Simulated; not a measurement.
# ZrO2 (triplet): PBE, r2SCAN, PBE0, B3LYP, r2SCANh, wB97M-V over vertical spin and charge gaps, def2-SVP

Aim: run ZrO2 (triplet) with these functionals over vertical spin and charge gaps, and hold them against the top wave-function level at the same points.

Method: def2-SVP, all electrons in the functionals; program: unnamed code, Gaussian basis.

Plan: PBE, r2SCAN, PBE0, B3LYP, r2SCANh, wB97M-V, at charge 0, triplet; charge 0, singlet; charge 0, quintet; charge 1, doublet; charge 1, quartet (not every functional at every point).

13 further runs of the same task are left out: 10 for a known fault of the program, 3 set aside as unsound or not needed.

### 1 What is computed

The geometry is a PBE0/def2-TZVP stationary point (not a proven minimum). No spin-orbit coupling is included. Elements past krypton take def2 core potentials.

3 atoms, charge 0, spin multiplicity 3.

Atoms are counted from 1 here; the program's logs count them from 0.

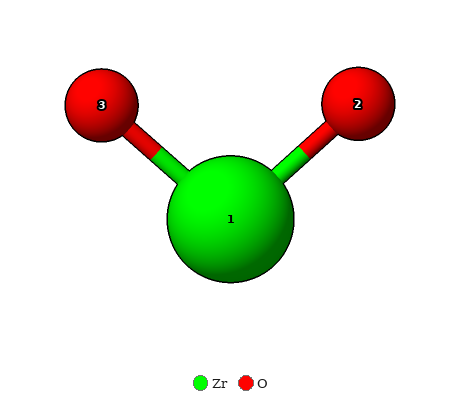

The structure; zirconium green, oxygen red; atoms are numbered from 1 in the order of the file.

Geometry (Å):

```
atom   x (Å)    y (Å)    z (Å)
 Zr1  0.0000  -0.3134   0.0000
  O2  0.0000   0.8934  -1.3518
  O3  0.0000   0.8934   1.3518
```

No dispersion term is added; wB97M-V holds VV10 nonlocal correlation. B3LYP takes the VWN-RPA correlation.

The geometry shown and the zero of energy belong to the point charge 0, triplet. The yardstick, UCCSD(T), and other wave-function levels (R restricted, U unrestricted, valence and pair active spaces) come from earlier runs.

### 2 PBE, charge 0, triplet

Contents of in.yaml:

```yaml
crystal:
  periodic: [false, false, false]
  atoms:
    - {symbol: Zr, position_ang: [0.000000, -0.313369, 0.000000]}
    - {symbol: O, position_ang: [0.000000, 0.893371, -1.351832]}
    - {symbol: O, position_ang: [0.000000, 0.893371, 1.351832]}
basis:
  gaussian: {orbitals: def2-SVP}
magnetization: {spin_polarized: true, initial_magnetization: 2}
hamiltonian: {xc: {name: PBE}}
output: {orbitals: {seedname: orbitals}}
```

Started as:

```console
$ dft run in.yaml --threads 1 --pin off --events-out ev --progress --plain --max-ram 3968MiB --backend cpu
```

What it wrote (excerpt; [...] marks lines left out):

```text
Functional definition: PBE
  name "PBE"
  cite "Perdew, Burke & Ernzerhof, Phys. Rev. Lett. 77, 3865 (1996) doi:10.1103/PhysRevLett.77.3865"
  parent pbe
[...]
564 factors; their error is unknown
[...]
mean field -5366.95216121 eV, -197.2318540736 hartree, gradient 2.5e-5 eV, S^2 2.008551; 12 other end points of the search recorded, 0 dependent functions left out
reference -5366.95220692 eV, -197.2318557536 hartree; 15, 13 occupied and 44, 46 virtual orbitals, 564 factors
Total energy: -5366.95220692 eV, -197.2318557536 hartree
```

It took 9 s on 1 thread of AMD EPYC 7R13, shared host.

From the report: ⟨S²⟩ of the determinant 2.009 (pure triplet: 2.00).

### 3 PBE, charge 0, singlet

in.yaml: that of step 2 with these lines changed.

```diff
@@ -8,3 +8,2 @@
   gaussian: {orbitals: def2-SVP}
-magnetization: {spin_polarized: true, initial_magnetization: 2}
 hamiltonian: {xc: {name: PBE}}
```

Launched as before.

What it wrote (excerpt; [...] marks lines left out):

```text
Functional definition: PBE
  name "PBE"
  cite "Perdew, Burke & Ernzerhof, Phys. Rev. Lett. 77, 3865 (1996) doi:10.1103/PhysRevLett.77.3865"
  parent pbe
[...]
564 factors; their error is unknown
[...]
mean field -5368.60428856 eV, -197.2925686337 hartree, gradient 6.5e-6 eV, S^2 0.000000; 3 other end points of the search recorded, 0 dependent functions left out
reference -5368.60433074 eV, -197.2925701841 hartree; 14, 14 occupied and 45, 45 virtual orbitals, 564 factors
Total energy: -5368.60433074 eV, -197.2925701841 hartree
```

It took 1.7 s on 1 thread of AMD EPYC 7R13, shared host.

From charge 0, triplet: -38.1 kcal/mol.

### 4 PBE, charge 0, quintet

in.yaml: that of step 3 with these lines changed.

```diff
@@ -8,2 +8,3 @@
   gaussian: {orbitals: def2-SVP}
+magnetization: {spin_polarized: true, initial_magnetization: 4}
 hamiltonian: {xc: {name: PBE}}
```

The command is unchanged.

What it wrote (excerpt; [...] marks lines left out):

```text
Functional definition: PBE
  name "PBE"
  cite "Perdew, Burke & Ernzerhof, Phys. Rev. Lett. 77, 3865 (1996) doi:10.1103/PhysRevLett.77.3865"
  parent pbe
[...]
564 factors; their error is unknown
[...]
mean field -5361.96255887 eV, -197.0484895697 hartree, gradient 1.3e-6 eV, S^2 6.010144; 14 other end points of the search recorded, 0 dependent functions left out
reference -5361.96260623 eV, -197.0484913101 hartree; 16, 12 occupied and 43, 47 virtual orbitals, 564 factors
Total energy: -5361.96260623 eV, -197.0484913101 hartree
```

Wall time 19 s (1 thread of AMD EPYC 7R13, shared host).

From the report: ⟨S²⟩ of the determinant 6.010 (pure quintet: 6.00).

From charge 0, triplet: +115.1 kcal/mol.

### 5 PBE, charge 1, doublet

in.yaml: that of step 4 with these lines changed.

```diff
@@ -8,3 +8,4 @@
   gaussian: {orbitals: def2-SVP}
-magnetization: {spin_polarized: true, initial_magnetization: 4}
+total_charge: 1
+magnetization: {spin_polarized: true, initial_magnetization: 1}
 hamiltonian: {xc: {name: PBE}}
```

The command is unchanged.

What it wrote (excerpt; [...] marks lines left out):

```text
Functional definition: PBE
  name "PBE"
  cite "Perdew, Burke & Ernzerhof, Phys. Rev. Lett. 77, 3865 (1996) doi:10.1103/PhysRevLett.77.3865"
  parent pbe
[...]
564 factors; their error is unknown
[...]
mean field -5359.96325575 eV, -196.9750165354 hartree, gradient 1.6e-5 eV, S^2 0.767765; 9 other end points of the search recorded, 0 dependent functions left out
reference -5359.96332244 eV, -196.9750189860 hartree; 14, 13 occupied and 45, 46 virtual orbitals, 564 factors
Total energy: -5359.96332244 eV, -196.9750189860 hartree
```

Run time: 7 s. Hardware: 1 thread of AMD EPYC 7R13, shared host.

From the report: ⟨S²⟩ of the determinant 0.768 (pure doublet: 0.75).

From charge 0, triplet: +161.2 kcal/mol.

### 6 PBE, charge 1, quartet

in.yaml: that of step 5 with these lines changed.

```diff
@@ -9,3 +9,3 @@
 total_charge: 1
-magnetization: {spin_polarized: true, initial_magnetization: 1}
+magnetization: {spin_polarized: true, initial_magnetization: 3}
 hamiltonian: {xc: {name: PBE}}
```

The command is unchanged.

What it wrote (excerpt; [...] marks lines left out):

```text
Functional definition: PBE
  name "PBE"
  cite "Perdew, Burke & Ernzerhof, Phys. Rev. Lett. 77, 3865 (1996) doi:10.1103/PhysRevLett.77.3865"
  parent pbe
[...]
564 factors; their error is unknown
[...]
mean field -5355.93363825 eV, -196.8269308236 hartree, gradient 5.6e-6 eV, S^2 3.766258; 14 other end points of the search recorded, 0 dependent functions left out
reference -5355.93370516 eV, -196.8269332823 hartree; 15, 12 occupied and 44, 47 virtual orbitals, 564 factors
Total energy: -5355.93370516 eV, -196.8269332823 hartree
```

Run time: 16 s. Hardware: 1 thread of AMD EPYC 7R13, shared host.

From the report: ⟨S²⟩ of the determinant 3.766 (pure quartet: 3.75).

From charge 0, triplet: +254.1 kcal/mol.

### 7 r2SCAN, charge 0, triplet

in.yaml: that of step 6 with these lines changed.

```diff
@@ -8,5 +8,3 @@
   gaussian: {orbitals: def2-SVP}
-total_charge: 1
-magnetization: {spin_polarized: true, initial_magnetization: 3}
-hamiltonian: {xc: {name: PBE}}
-output: {orbitals: {seedname: orbitals}}
+magnetization: {spin_polarized: true, initial_magnetization: 2}
+hamiltonian: {xc: {name: r2SCAN}}
```

Same command.

What it wrote (excerpt; [...] marks lines left out):

```text
Functional definition: r2SCAN
  name "r2SCAN"
  cite "Furness, Kaplan, Ning, Perdew & Sun, J. Phys. Chem. Lett. 11, 8208 (2020) doi:10.1021/acs.jpclett.0c02405"
  cite "Furness, Kaplan, Ning, Perdew & Sun, J. Phys. Chem. Lett. 11, 9248 (2020) doi:10.1021/acs.jpclett.0c03077"
  parent r2scan
[...]
564 factors; their error is unknown
[...]
mean field -5369.01445559 eV, -197.3076419943 hartree, gradient 3.6e-5 eV, S^2 2.021962; 4 other end points of the search recorded, 0 dependent functions left out
reference -5369.01450128 eV, -197.3076436734 hartree; 15, 13 occupied and 44, 46 virtual orbitals, 564 factors
Total energy: -5369.01450128 eV, -197.3076436734 hartree
```

It took 8.5 s on 1 thread of AMD EPYC 7R13, shared host.

From the report: ⟨S²⟩ of the determinant 2.022 (pure triplet: 2.00).

### 8 r2SCAN, charge 0, singlet

in.yaml: that of step 7 with these lines changed.

```diff
@@ -8,3 +8,3 @@
   gaussian: {orbitals: def2-SVP}
-magnetization: {spin_polarized: true, initial_magnetization: 2}
 hamiltonian: {xc: {name: r2SCAN}}
+output: {forces: true}
```

Launched as before.

What it wrote (excerpt; [...] marks lines left out):

```text
Functional definition: r2SCAN
  name "r2SCAN"
  cite "Furness, Kaplan, Ning, Perdew & Sun, J. Phys. Chem. Lett. 11, 8208 (2020) doi:10.1021/acs.jpclett.0c02405"
  cite "Furness, Kaplan, Ning, Perdew & Sun, J. Phys. Chem. Lett. 11, 9248 (2020) doi:10.1021/acs.jpclett.0c03077"
  parent r2scan
[...]
564 factors; their error is unknown
[...]
reference -5370.57947011 eV, -197.3651552170 hartree; 14, 14 occupied and 45, 45 virtual orbitals, 564 factors
Total energy: -5370.57947011 eV, -197.3651552170 hartree
Atom 0 at     0.000000    -0.313369     0.000000 Å, force     0.000000     3.810466     0.000000 eV/Å
Atom 1 at     0.000000     0.893371    -1.351832 Å, force    -0.000000    -1.905233     0.739529 eV/Å
Atom 2 at     0.000000     0.893371     1.351832 Å, force    -0.000000    -1.905233    -0.739529 eV/Å
Dipole moment:     0.000000    -1.727284     0.000000 e Å
```

It took 2 s on 1 thread of AMD EPYC 7R13, shared host.

From charge 0, triplet: -36.1 kcal/mol.

### 9 r2SCAN, charge 0, quintet

in.yaml: that of step 8 with these lines changed.

```diff
@@ -8,3 +8,3 @@
   gaussian: {orbitals: def2-SVP}
+magnetization: {spin_polarized: true, initial_magnetization: 4}
 hamiltonian: {xc: {name: r2SCAN}}
-output: {forces: true}
```

The command is unchanged.

What it wrote (excerpt; [...] marks lines left out):

```text
Functional definition: r2SCAN
  name "r2SCAN"
  cite "Furness, Kaplan, Ning, Perdew & Sun, J. Phys. Chem. Lett. 11, 8208 (2020) doi:10.1021/acs.jpclett.0c02405"
  cite "Furness, Kaplan, Ning, Perdew & Sun, J. Phys. Chem. Lett. 11, 9248 (2020) doi:10.1021/acs.jpclett.0c03077"
  parent r2scan
[...]
564 factors; their error is unknown
[...]
mean field -5364.24299920 eV, -197.1322942061 hartree, gradient 2.6e-6 eV, S^2 6.011203; 26 other end points of the search recorded, 0 dependent functions left out
reference -5364.24304333 eV, -197.1322958279 hartree; 16, 12 occupied and 43, 47 virtual orbitals, 564 factors
Total energy: -5364.24304333 eV, -197.1322958279 hartree
```

It took 1.8 min on 1 thread of AMD EPYC 7R13, shared host.

From the report: ⟨S²⟩ of the determinant 6.011 (pure quintet: 6.00).

From charge 0, triplet: +110.0 kcal/mol.

### 10 r2SCAN, charge 1, doublet

in.yaml: that of step 9 with these lines changed.

```diff
@@ -8,3 +8,4 @@
   gaussian: {orbitals: def2-SVP}
-magnetization: {spin_polarized: true, initial_magnetization: 4}
+total_charge: 1
+magnetization: {spin_polarized: true, initial_magnetization: 1}
 hamiltonian: {xc: {name: r2SCAN}}
```

Launched as before.

What it wrote (excerpt; [...] marks lines left out):

```text
Functional definition: r2SCAN
  name "r2SCAN"
  cite "Furness, Kaplan, Ning, Perdew & Sun, J. Phys. Chem. Lett. 11, 8208 (2020) doi:10.1021/acs.jpclett.0c02405"
  cite "Furness, Kaplan, Ning, Perdew & Sun, J. Phys. Chem. Lett. 11, 9248 (2020) doi:10.1021/acs.jpclett.0c03077"
  parent r2scan
[...]
564 factors; their error is unknown
[...]
mean field -5362.00963923 eV, -197.0502197410 hartree, gradient 1.9e-5 eV, S^2 0.790585; 1 other end points of the search recorded, 0 dependent functions left out
reference -5362.00969046 eV, -197.0502216237 hartree; 14, 13 occupied and 45, 46 virtual orbitals, 564 factors
Total energy: -5362.00969046 eV, -197.0502216237 hartree
```

It took 4.1 s on 1 thread of AMD EPYC 7R13, shared host.

From the report: ⟨S²⟩ of the determinant 0.791 (pure doublet: 0.75).

From charge 0, triplet: +161.5 kcal/mol.

### 11 r2SCAN, charge 1, quartet

in.yaml: that of step 10 with these lines changed.

```diff
@@ -9,3 +9,3 @@
 total_charge: 1
-magnetization: {spin_polarized: true, initial_magnetization: 1}
+magnetization: {spin_polarized: true, initial_magnetization: 3}
 hamiltonian: {xc: {name: r2SCAN}}
```

Same command.

What it wrote (excerpt; [...] marks lines left out):

```text
Functional definition: r2SCAN
  name "r2SCAN"
  cite "Furness, Kaplan, Ning, Perdew & Sun, J. Phys. Chem. Lett. 11, 8208 (2020) doi:10.1021/acs.jpclett.0c02405"
  cite "Furness, Kaplan, Ning, Perdew & Sun, J. Phys. Chem. Lett. 11, 9248 (2020) doi:10.1021/acs.jpclett.0c03077"
  parent r2scan
[...]
564 factors; their error is unknown
[...]
mean field -5358.10310117 eV, -196.9066571153 hartree, gradient 5.5e-7 eV, S^2 3.770558; 10 other end points of the search recorded, 0 dependent functions left out
reference -5358.10314363 eV, -196.9066586756 hartree; 15, 12 occupied and 44, 47 virtual orbitals, 564 factors
Total energy: -5358.10314363 eV, -196.9066586756 hartree
```

It took 39 s on 1 thread of AMD EPYC 7R13, shared host.

From the report: ⟨S²⟩ of the determinant 3.771 (pure quartet: 3.75).

From charge 0, triplet: +251.6 kcal/mol.

### 12 PBE0, charge 0, triplet

in.yaml: that of step 11 with these lines changed.

```diff
@@ -8,4 +8,4 @@
   gaussian: {orbitals: def2-SVP}
-total_charge: 1
-magnetization: {spin_polarized: true, initial_magnetization: 3}
-hamiltonian: {xc: {name: r2SCAN}}
+magnetization: {spin_polarized: true, initial_magnetization: 2}
+hamiltonian: {xc: {name: PBE0}}
+output: {orbitals: {seedname: orbitals}}
```

The command is unchanged.

What it wrote (excerpt; [...] marks lines left out):

```text
Functional definition: PBE0
  name "PBE0"
  cite "Adamo & Barone, J. Chem. Phys. 110, 6158 (1999) doi:10.1063/1.478522"
  cite "Perdew, Burke & Ernzerhof, Phys. Rev. Lett. 77, 3865 (1996) doi:10.1103/PhysRevLett.77.3865"
  parent pbe
[...]
582 factors; integrals over basis functions are off by at most 6.3e-4 eV
[...]
mean field -5365.38906927 eV, -197.1744115043 hartree, gradient 4.3e-5 eV, S^2 2.035618; 6 other end points of the search recorded, 0 dependent functions left out
reference -5365.38910498 eV, -197.1744128165 hartree; 15, 13 occupied and 44, 46 virtual orbitals, 582 factors
Total energy: -5365.38910498 eV, -197.1744128165 hartree
```

It took 3.4 s on 1 thread of AMD EPYC 7R13, shared host.

From the report: ⟨S²⟩ of the determinant 2.036 (pure triplet: 2.00).

### 13 PBE0, charge 0, singlet

in.yaml: that of step 12 with these lines changed.

```diff
@@ -8,4 +8,3 @@
   gaussian: {orbitals: def2-SVP}
-magnetization: {spin_polarized: true, initial_magnetization: 2}
 hamiltonian: {xc: {name: PBE0}}
-output: {orbitals: {seedname: orbitals}}
+output: {forces: true, orbitals: {seedname: orbitals}}
```

The command is unchanged.

What it wrote (excerpt; [...] marks lines left out):

```text
Functional definition: PBE0
  name "PBE0"
  cite "Adamo & Barone, J. Chem. Phys. 110, 6158 (1999) doi:10.1063/1.478522"
  cite "Perdew, Burke & Ernzerhof, Phys. Rev. Lett. 77, 3865 (1996) doi:10.1103/PhysRevLett.77.3865"
  parent pbe
[...]
582 factors; integrals over basis functions are off by at most 6.3e-4 eV
[...]
reference -5366.98096993 eV, -197.2329127747 hartree; 14, 14 occupied and 45, 45 virtual orbitals, 582 factors
Total energy: -5366.98096993 eV, -197.2329127747 hartree
Atom 0 at     0.000000    -0.313369     0.000000 Å, force    -0.000000     4.646289     0.000000 eV/Å
Atom 1 at     0.000000     0.893371    -1.351832 Å, force     0.000000    -2.323144     1.119733 eV/Å
Atom 2 at     0.000000     0.893371     1.351832 Å, force     0.000000    -2.323144    -1.119733 eV/Å
Dipole moment:     0.000000    -1.783285    -0.000000 e Å
```

Run time: 1.2 s. Hardware: 1 thread of AMD EPYC 7R13, shared host.

From charge 0, triplet: -36.7 kcal/mol.

### 14 PBE0, charge 0, quintet

in.yaml: that of step 13 with these lines changed.

```diff
@@ -8,3 +8,4 @@
   gaussian: {orbitals: def2-SVP}
+magnetization: {spin_polarized: true, initial_magnetization: 4}
 hamiltonian: {xc: {name: PBE0}}
-output: {forces: true, orbitals: {seedname: orbitals}}
+output: {orbitals: {seedname: orbitals}}
```

The command is unchanged.

What it wrote (excerpt; [...] marks lines left out):

```text
Functional definition: PBE0
  name "PBE0"
  cite "Adamo & Barone, J. Chem. Phys. 110, 6158 (1999) doi:10.1063/1.478522"
  cite "Perdew, Burke & Ernzerhof, Phys. Rev. Lett. 77, 3865 (1996) doi:10.1103/PhysRevLett.77.3865"
  parent pbe
[...]
582 factors; integrals over basis functions are off by at most 6.3e-4 eV
[...]
mean field -5360.80014632 eV, -197.0057716966 hartree, gradient 2.9e-6 eV, S^2 6.008564; 7 other end points of the search recorded, 0 dependent functions left out
reference -5360.80018186 eV, -197.0057730026 hartree; 16, 12 occupied and 43, 47 virtual orbitals, 582 factors
Total energy: -5360.80018186 eV, -197.0057730026 hartree
```

It took 32 s on 1 thread of AMD EPYC 7R13, shared host.

From the report: ⟨S²⟩ of the determinant 6.009 (pure quintet: 6.00).

From charge 0, triplet: +105.8 kcal/mol.

The fields below are evaluated on a grid from the run's orbitals.

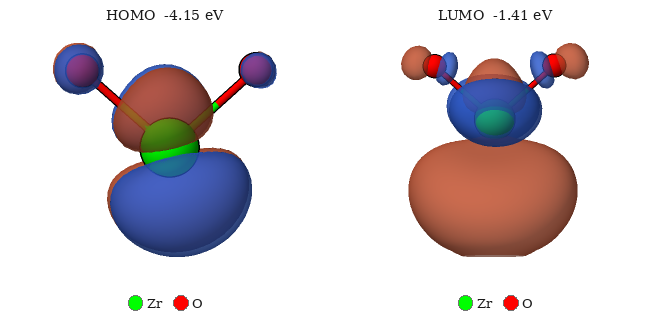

PBE0/def2-SVP orbitals (alpha spin) near the gap, drawn at the value that encloses 70 % of each; the two colours are the two signs. The LUMO is diffuse and is cut off by the edge of the grid.

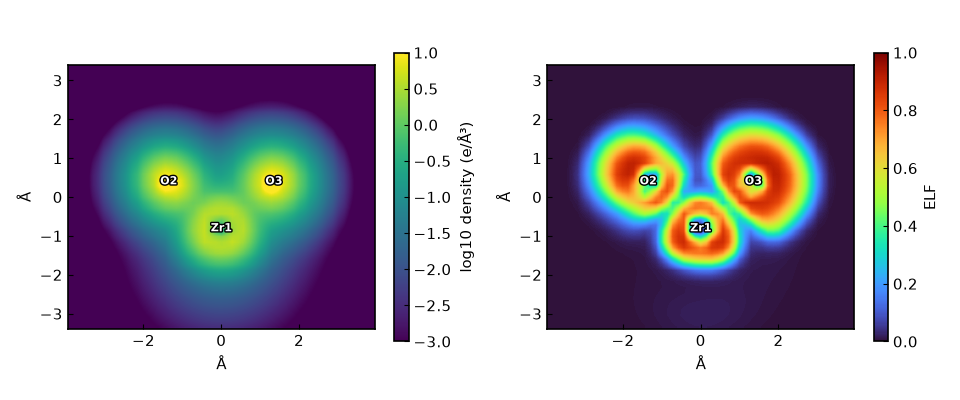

Density (left) and ELF (right) in a plane through or near 3 of the atoms.

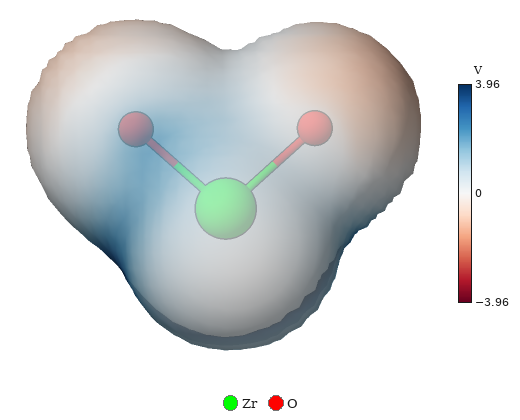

Electrostatic potential on the surface of density 0.002 e/bohr³; red is low, blue high. It runs from -1.08 V near O2 to 3.96 V near Zr1.

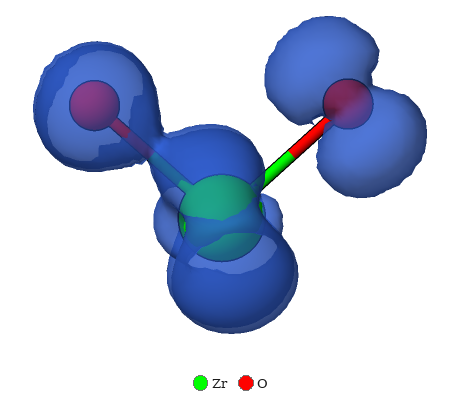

Spin density at ±0.1 e/Å³ (alpha excess blue, beta excess red).

### 15 PBE0, charge 1, doublet

in.yaml: that of step 14 with these lines changed.

```diff
@@ -8,3 +8,4 @@
   gaussian: {orbitals: def2-SVP}
-magnetization: {spin_polarized: true, initial_magnetization: 4}
+total_charge: 1
+magnetization: {spin_polarized: true, initial_magnetization: 1}
 hamiltonian: {xc: {name: PBE0}}
```

Launched as before.

What it wrote (excerpt; [...] marks lines left out):

```text
Functional definition: PBE0
  name "PBE0"
  cite "Adamo & Barone, J. Chem. Phys. 110, 6158 (1999) doi:10.1063/1.478522"
  cite "Perdew, Burke & Ernzerhof, Phys. Rev. Lett. 77, 3865 (1996) doi:10.1103/PhysRevLett.77.3865"
  parent pbe
[...]
582 factors; integrals over basis functions are off by at most 6.3e-4 eV
[...]
mean field -5358.35722096 eV, -196.9159958454 hartree, gradient 3.2e-5 eV, S^2 0.811306; 3 other end points of the search recorded, 0 dependent functions left out
reference -5358.35727391 eV, -196.9159977913 hartree; 14, 13 occupied and 45, 46 virtual orbitals, 582 factors
Total energy: -5358.35727391 eV, -196.9159977913 hartree
```

It took 2.6 s on 1 thread of AMD EPYC 7R13, shared host.

From the report: ⟨S²⟩ of the determinant 0.811 (pure doublet: 0.75).

From charge 0, triplet: +162.2 kcal/mol.

### 16 PBE0, charge 1, quartet

in.yaml: that of step 15 with these lines changed.

```diff
@@ -9,3 +9,3 @@
 total_charge: 1
-magnetization: {spin_polarized: true, initial_magnetization: 1}
+magnetization: {spin_polarized: true, initial_magnetization: 3}
 hamiltonian: {xc: {name: PBE0}}
```

The command is unchanged.

What it wrote (excerpt; [...] marks lines left out):

```text
Functional definition: PBE0
  name "PBE0"
  cite "Adamo & Barone, J. Chem. Phys. 110, 6158 (1999) doi:10.1063/1.478522"
  cite "Perdew, Burke & Ernzerhof, Phys. Rev. Lett. 77, 3865 (1996) doi:10.1103/PhysRevLett.77.3865"
  parent pbe
[...]
582 factors; integrals over basis functions are off by at most 6.3e-4 eV
[...]
mean field -5354.58545310 eV, -196.7773859332 hartree, gradient 2.3e-6 eV, S^2 3.764763; 6 other end points of the search recorded, 0 dependent functions left out
reference -5354.58550366 eV, -196.7773877910 hartree; 15, 12 occupied and 44, 47 virtual orbitals, 582 factors
Total energy: -5354.58550366 eV, -196.7773877910 hartree
```

Wall time 12 s (1 thread of AMD EPYC 7R13, shared host).

From the report: ⟨S²⟩ of the determinant 3.765 (pure quartet: 3.75).

From charge 0, triplet: +249.1 kcal/mol.

### 17 B3LYP, charge 0, triplet

in.yaml: that of step 16 with these lines changed.

```diff
@@ -8,5 +8,3 @@
   gaussian: {orbitals: def2-SVP}
-total_charge: 1
-magnetization: {spin_polarized: true, initial_magnetization: 3}
-hamiltonian: {xc: {name: PBE0}}
-output: {orbitals: {seedname: orbitals}}
+magnetization: {spin_polarized: true, initial_magnetization: 2}
+hamiltonian: {xc: {name: B3LYP}}
```

Launched as before.

What it wrote (excerpt; [...] marks lines left out):

```text
Functional definition: B3LYP
  name "B3LYP"
  cite "Stephens, Devlin, Chabalowski & Frisch, J. Phys. Chem. 98, 11623 (1994) doi:10.1021/j100096a001"
  cite "Becke, Phys. Rev. A 38, 3098 (1988) doi:10.1103/PhysRevA.38.3098"
  cite "Lee, Yang & Parr, Phys. Rev. B 37, 785 (1988) doi:10.1103/PhysRevB.37.785"
  cite "Vosko, Wilk & Nusair, Can. J. Phys. 58, 1200 (1980) doi:10.1139/p80-159"
[...]
582 factors; integrals over basis functions are off by at most 6.3e-4 eV
[...]
mean field -5370.60257403 eV, -197.3660042704 hartree, gradient 4.1e-5 eV, S^2 2.028617; 2 other end points of the search recorded, 0 dependent functions left out
reference -5370.60278092 eV, -197.3660118734 hartree; 15, 13 occupied and 44, 46 virtual orbitals, 582 factors
Total energy: -5370.60278092 eV, -197.3660118734 hartree
```

Run time: 2.6 s. Hardware: 1 thread of AMD EPYC 7R13, shared host.

From the report: ⟨S²⟩ of the determinant 2.029 (pure triplet: 2.00).

### 18 B3LYP, charge 0, singlet

in.yaml: that of step 17 with these lines changed.

```diff
@@ -8,3 +8,2 @@
   gaussian: {orbitals: def2-SVP}
-magnetization: {spin_polarized: true, initial_magnetization: 2}
 hamiltonian: {xc: {name: B3LYP}}
```

Same command.

What it wrote (excerpt; [...] marks lines left out):

```text
Functional definition: B3LYP
  name "B3LYP"
  cite "Stephens, Devlin, Chabalowski & Frisch, J. Phys. Chem. 98, 11623 (1994) doi:10.1021/j100096a001"
  cite "Becke, Phys. Rev. A 38, 3098 (1988) doi:10.1103/PhysRevA.38.3098"
  cite "Lee, Yang & Parr, Phys. Rev. B 37, 785 (1988) doi:10.1103/PhysRevB.37.785"
  cite "Vosko, Wilk & Nusair, Can. J. Phys. 58, 1200 (1980) doi:10.1139/p80-159"
[...]
608 factors; their error is unknown
[...]
mean field -5372.13897614 eV, -197.4224660065 hartree, gradient 7.6e-5 eV, S^2 0.000000; 0 other end points of the search recorded, 0 dependent functions left out
reference -5372.13917735 eV, -197.4224734009 hartree; 14, 14 occupied and 45, 45 virtual orbitals, 608 factors
Total energy: -5372.13917735 eV, -197.4224734009 hartree
```

It took 0.9 s on 1 thread of AMD EPYC 7R13, shared host.

From charge 0, triplet: -35.4 kcal/mol.

[end of part 1 of 2]
